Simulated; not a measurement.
# C4H6F2: a spread of methods and bases, part 2 of 2

Gaussian basis; the settings change from run to run.

### 7 HF/def2-mTZVP

This run has unrestricted orbitals, high accuracy.

in.yaml

```yaml
crystal:
  periodic: [false, false, false]
  atoms:
    - {symbol: F, position_ang: [1.817840, -0.865207, -0.483449]}
    - {symbol: C, position_ang: [0.601243, -0.889408, 0.177424]}
    - {symbol: C, position_ang: [0.363610, 0.423502, 0.931641]}
    - {symbol: C, position_ang: [-0.392455, 0.926165, -0.301586]}
    - {symbol: F, position_ang: [-1.558797, 1.611531, -0.061341]}
    - {symbol: C, position_ang: [-0.543697, -0.522899, -0.773275]}
    - {symbol: H, position_ang: [0.547915, -1.829443, 0.727617]}
    - {symbol: H, position_ang: [1.244248, 0.967689, 1.270910]}
    - {symbol: H, position_ang: [-0.328860, 0.275690, 1.762545]}
    - {symbol: H, position_ang: [0.221765, 1.536145, -0.967056]}
    - {symbol: H, position_ang: [-0.405462, -0.753108, -1.829050]}
    - {symbol: H, position_ang: [-1.490549, -0.936056, -0.420378]}
basis:
  gaussian: {orbitals: def2-mTZVP}
magnetization: {spin_polarized: true, initial_magnetization: 0}
hamiltonian: {xc: {name: HF}}
accuracy: high
output: {forces: true}
```

On the command line:

```sh
$ dft run in.yaml --threads 4 --pin off --events-out ev --progress --plain --max-ram 10444MiB
```

Log, cut to the lines that bear on the results:

```text
Functional definition: HF
  name "HF"
  cite "Fock, Z. Phys. 61, 126 (1930) doi:10.1007/BF01340294"
  parent pbe
[...]
2829 factors; integrals over basis functions are off by at most 3.9e-9 eV
[...]
mean field -9630.93683148 eV, -353.9304004735 hartree, gradient 1.6e-8 eV, S^2 0.000000; 0 other end points of the search recorded, 0 dependent functions left out
[...]
reference -9630.93683148 eV, -353.9304004735 hartree; 24, 24 occupied and 108, 108 virtual orbitals, 2829 factors
Total energy: -9630.93683148 eV, -353.9304004735 hartree
Atom 0 at     1.817840    -0.865207    -0.483449 Å, force    -0.424560    -0.019297     0.236651 eV/Å
Atom 1 at     0.601243    -0.889408     0.177424 Å, force     0.320316    -0.422868     0.064272 eV/Å
Atom 2 at     0.363610     0.423502     0.931641 Å, force     0.030361     0.111957     0.361702 eV/Å
Atom 3 at    -0.392455     0.926165    -0.301586 Å, force    -0.042695     0.512536    -0.261789 eV/Å
Atom 4 at    -1.558797     1.611531    -0.061341 Å, force     0.421456    -0.258474    -0.080808 eV/Å
Atom 5 at    -0.543697    -0.522899    -0.773275 Å, force    -0.263930    -0.195014    -0.191297 eV/Å
Atom 6 at     0.547915    -1.829443     0.727617 Å, force     0.063532     0.404424    -0.258306 eV/Å
Atom 7 at     1.244248     0.967689     1.270910 Å, force    -0.293902    -0.156904    -0.127750 eV/Å
Atom 8 at    -0.328860     0.275690     1.762545 Å, force     0.238771     0.041729    -0.246382 eV/Å
Atom 9 at     0.221765     1.536145    -0.967056 Å, force    -0.306834    -0.228999     0.290406 eV/Å
Atom 10 at    -0.405462    -0.753108    -1.829050 Å, force    -0.045595     0.102102     0.338842 eV/Å
Atom 11 at    -1.490549    -0.936056    -0.420378 Å, force     0.303080     0.108809    -0.125540 eV/Å
Dipole moment:    -0.042665    -0.209933     0.139240 e Å
```

Wall time 3.5 s (4 threads of Arm Neoverse V2, shared host); peak memory 0.64 GiB.

Largest force 0.577 eV/Å, dipole 1.23 D, ⟨S²⟩ 0.000.

### 8 wB97M-V/6-31G

Set apart from the defaults: a point charge of 0.50 e beside it, high accuracy, the search for lower states set to full.

Changes to in.yaml since step 7:

```diff
@@ -16,6 +16,5 @@
 basis:
-  gaussian: {orbitals: def2-mTZVP}
-magnetization: {spin_polarized: true, initial_magnetization: 0}
-hamiltonian: {xc: {name: HF}}
+  gaussian: {orbitals: 6-31G, point_charges: [{charge: 0.50, position_ang: [4.671, -0.960, 0.910]}]}
+hamiltonian: {xc: {name: wB97M-V}}
 accuracy: high
-output: {forces: true}
+scf: {lower_state_search: full}
```

The command is unchanged.

Log, cut to the lines that bear on the results:

```text
Functional definition: wB97M-V
  name "wB97M-V"
  cite "Mardirossian & Head-Gordon, J. Chem. Phys. 144, 214110 (2016) doi:10.1063/1.4952647"
  cite "Becke, J. Chem. Phys. 107, 8554 (1997) doi:10.1063/1.475007"
  cite "Vydrov & Van Voorhis, J. Chem. Phys. 133, 244103 (2010) doi:10.1063/1.3521275"
  # Of w^i u^j: cxij and so on, Table III.
[...]
  gx(w, u) = 1 - cx + cx01*u + cx10*w
  gss(w, u) = css00 + css04*u^4 + css10*w + css20*w^2 + css43*w^4*u^3
  gos(w, u) = cos00 + cos10*w + (cos20 + cos21*u)*w^2 + (cos60 + cos61*u)*w^6
[...]
      + integral(e_c_pw_mod_opposite_spin*gos(b97_w_opposite, b97_u_opposite)) + vv10(b, c)
1754 factors; integrals over basis functions are off by at most 3.3e-9 eV
358 factors; integrals over basis functions are off by at most 1.6e-9 eV
[...]
mean field -9673.05859719 eV, -355.4783468121 hartree, gradient 8.3e-8 eV, S^2 0.000000; 0 other end points of the search recorded, 0 dependent functions left out
reference -9673.05860014 eV, -355.4783469204 hartree; 24, 24 occupied and 42, 42 virtual orbitals, 1754 factors
Total energy: -9673.05860014 eV, -355.4783469204 hartree
```

Wall time 24 s (4 threads of Arm Neoverse V2, shared host); peak memory 0.55 GiB.

### 9 SVWN5/6-31++G**

This run has coordinates scaled by 1.12, density fitting with def2-universal-jkfit.

in.yaml

```yaml
crystal:
  periodic: [false, false, false]
  atoms:
    - {symbol: F, position_ang: [2.035980, -0.969032, -0.541463]}
    - {symbol: C, position_ang: [0.673393, -0.996137, 0.198714]}
    - {symbol: C, position_ang: [0.407243, 0.474322, 1.043438]}
    - {symbol: C, position_ang: [-0.439550, 1.037305, -0.337776]}
    - {symbol: F, position_ang: [-1.745853, 1.804914, -0.068702]}
    - {symbol: C, position_ang: [-0.608941, -0.585647, -0.866068]}
    - {symbol: H, position_ang: [0.613665, -2.048976, 0.814931]}
    - {symbol: H, position_ang: [1.393558, 1.083811, 1.423419]}
    - {symbol: H, position_ang: [-0.368323, 0.308773, 1.974050]}
    - {symbol: H, position_ang: [0.248377, 1.720482, -1.083103]}
    - {symbol: H, position_ang: [-0.454118, -0.843481, -2.048536]}
    - {symbol: H, position_ang: [-1.669415, -1.048383, -0.470824]}
basis:
  gaussian: {orbitals: "6-31++G**", fitting: {mean_field: def2-universal-jkfit}}
hamiltonian: {xc: {name: SVWN5}}
output: {forces: true}
```

Same command.

Log, cut to the lines that bear on the results:

```text
Functional definition: SVWN5
  name "SVWN5"
  cite "Dirac, Proc. Camb. Phil. Soc. 26, 376 (1930) doi:10.1017/S0305004100016108"
  cite "Slater, Phys. Rev. 81, 385 (1951) doi:10.1103/PhysRev.81.385"
  cite "Vosko, Wilk & Nusair, Can. J. Phys. 58, 1200 (1980) doi:10.1139/p80-159"
[...]
562 factors; integrals over basis functions are off by at most 2.9e-1 eV
[...]
mean field -9602.33990809 eV, -352.8794829224 hartree, gradient 2.0e-5 eV, S^2 0.000000; 0 other end points of the search recorded, 0 dependent functions left out
[...]
reference -9602.33998997 eV, -352.8794859315 hartree; 24, 24 occupied and 126, 126 virtual orbitals, 562 factors
Total energy: -9602.33998997 eV, -352.8794859315 hartree
Atom 0 at     2.035980    -0.969032    -0.541463 Å, force    -3.422118     0.010884     1.815113 eV/Å
Atom 1 at     0.673393    -0.996137     0.198714 Å, force    -0.354751     1.351784    -0.561590 eV/Å
Atom 2 at     0.407243     0.474322     1.043438 Å, force    -0.581147    -0.607416    -1.149106 eV/Å
Atom 3 at    -0.439550     1.037305    -0.337776 Å, force     0.227054    -0.979817     0.423067 eV/Å
Atom 4 at    -1.745853     1.804914    -0.068702 Å, force     3.286489    -2.035651    -0.618983 eV/Å
Atom 5 at    -0.608941    -0.585647    -0.866068 Å, force     0.619778     0.645255     1.107543 eV/Å
Atom 6 at     0.613665    -2.048976     0.814931 Å, force     0.303520     2.436035    -1.513773 eV/Å
Atom 7 at     1.393558     1.083811     1.423419 Å, force    -2.244507    -1.386217    -1.023665 eV/Å
Atom 8 at    -0.368323     0.308773     1.974050 Å, force     1.712668     0.282920    -2.174545 eV/Å
Atom 9 at     0.248377     1.720482    -1.083103 Å, force    -1.753138    -1.470444     1.749217 eV/Å
Atom 10 at    -0.454118    -0.843481    -2.048536 Å, force    -0.246289     0.698101     2.731172 eV/Å
Atom 11 at    -1.669415    -1.048383    -0.470824 Å, force     2.452439     1.054565    -0.784448 eV/Å
Dipole moment:    -0.051295    -0.255623     0.169195 e Å
```

It took 0.75 s on 4 threads of Arm Neoverse V2, shared host.

Largest force 3.915 eV/Å, dipole 1.49 D.

### 10 B2GP-PLYP/ANO-RCC-VTZP

in.yaml

```yaml
crystal:
  periodic: [false, false, false]
  atoms:
    - {symbol: F, position_ang: [1.817840, -0.865207, -0.483449]}
    - {symbol: C, position_ang: [0.601243, -0.889408, 0.177424]}
    - {symbol: C, position_ang: [0.363610, 0.423502, 0.931641]}
    - {symbol: C, position_ang: [-0.392455, 0.926165, -0.301586]}
    - {symbol: F, position_ang: [-1.558797, 1.611531, -0.061341]}
    - {symbol: C, position_ang: [-0.543697, -0.522899, -0.773275]}
    - {symbol: H, position_ang: [0.547915, -1.829443, 0.727617]}
    - {symbol: H, position_ang: [1.244248, 0.967689, 1.270910]}
    - {symbol: H, position_ang: [-0.328860, 0.275690, 1.762545]}
    - {symbol: H, position_ang: [0.221765, 1.536145, -0.967056]}
    - {symbol: H, position_ang: [-0.405462, -0.753108, -1.829050]}
    - {symbol: H, position_ang: [-1.490549, -0.936056, -0.420378]}
basis:
  gaussian: {orbitals: ANO-RCC-VTZP}
hamiltonian: {xc: {name: B2GP-PLYP}}
```

Launched as before.

Log, cut to the lines that bear on the results:

```text
Functional definition: B2GP-PLYP
  name "B2GP-PLYP"
  cite "Karton, Tarnopolsky, Lamère, Schatz & Martin, J. Phys. Chem. A 112, 12868 (2008) doi:10.1021/jp801805p"
  cite "Becke, Phys. Rev. A 38, 3098 (1988) doi:10.1103/PhysRevA.38.3098"
  cite "Lee, Yang & Parr, Phys. Rev. B 37, 785 (1988) doi:10.1103/PhysRevB.37.785"
[...]
1526 factors; integrals over basis functions are off by at most 1.3e-3 eV
[...]
mean field -9668.06190693 eV, -355.2947218321 hartree, gradient 6.8e-6 eV, S^2 0.000000; 0 other end points of the search recorded, 0 dependent functions left out
6 core orbitals not correlated: weight in the atoms' cores, before any rotation towards them, 1.000 or more for the frozen orbitals, at most 0.000 for the correlated occupied ones
reference -9668.06205727 eV, -355.2947273568 hartree; 18, 18 occupied and 240, 240 virtual orbitals, 1526 factors
second order -36.34994129 eV of doubles, -0.00000000 eV of singles
Total energy: -9681.14803613 eV, -355.7756282100 hartree
Relativity: scalar
```

It took 12 s on 4 threads of Arm Neoverse V2, shared host; peak memory 0.92 GiB.

### 11 The runs in one table

```tsv
level	charge	multiplicity	geometry	functions	energy (eV)	time
HSE06/cc-pVTZ-DK	0	1	relaxed	264	-9678.176	2.6 s
B2PLYP/6-31G	0	1	relaxed	66	-9664.329	1.9 s
revPBE/6-31G	0	1	relaxed	66	-9673.888	0.75 s
r2SCAN/pcseg-2	0	1	shaken	264	-9667.821	23 s
revPBE/cc-pVTZ-DK	0	3	relaxed	264	-9678.945	32 s
HF/def2-mTZVP	0	1	relaxed	132	-9630.937	3.5 s
wB97M-V/6-31G	0	1	relaxed, point charge	66	-9673.059	24 s
SVWN5/6-31++G**	0	1	scaled	150	-9602.340	0.75 s
B2GP-PLYP/ANO-RCC-VTZP	0	1	relaxed	264	-9681.148	12 s
```

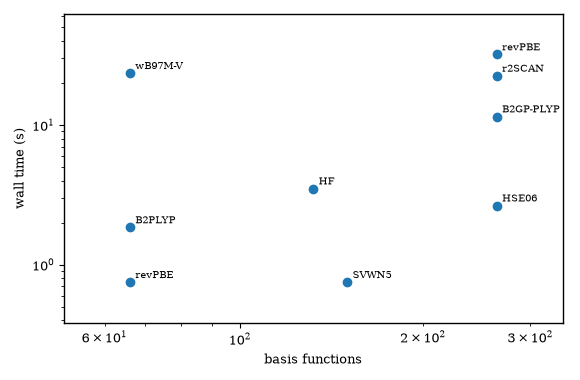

Wall time against the number of basis functions (shared host).

### 12 Summary of results

What follows sums up all 2 parts.

```
                                         quantity                    value
                                             runs                        9
                                         quickest     revPBE/6-31G, 0.75 s
                                          slowest  revPBE/cc-pVTZ-DK, 32 s
spread of total energies, same state and geometry                  50.2 eV
                  dipole, same state and geometry           1.01 to 1.23 D
```

What this shows: Run time spans a factor of 43, from revPBE/6-31G to revPBE/cc-pVTZ-DK. The jobs differ in tasks and options as well as level. Total energies at one charge and spin differ by 50 eV between levels, so only differences within one level mean anything. At the PBE0-D4/def2-TZVP geometry and in the same state, runs without warnings or point charges leave forces up to 2.49 eV/Å (revPBE/6-31G), against 39.4 eV/Å where the atoms were moved. At that geometry and state the dipole changes by 21 % between the lowest and highest value.
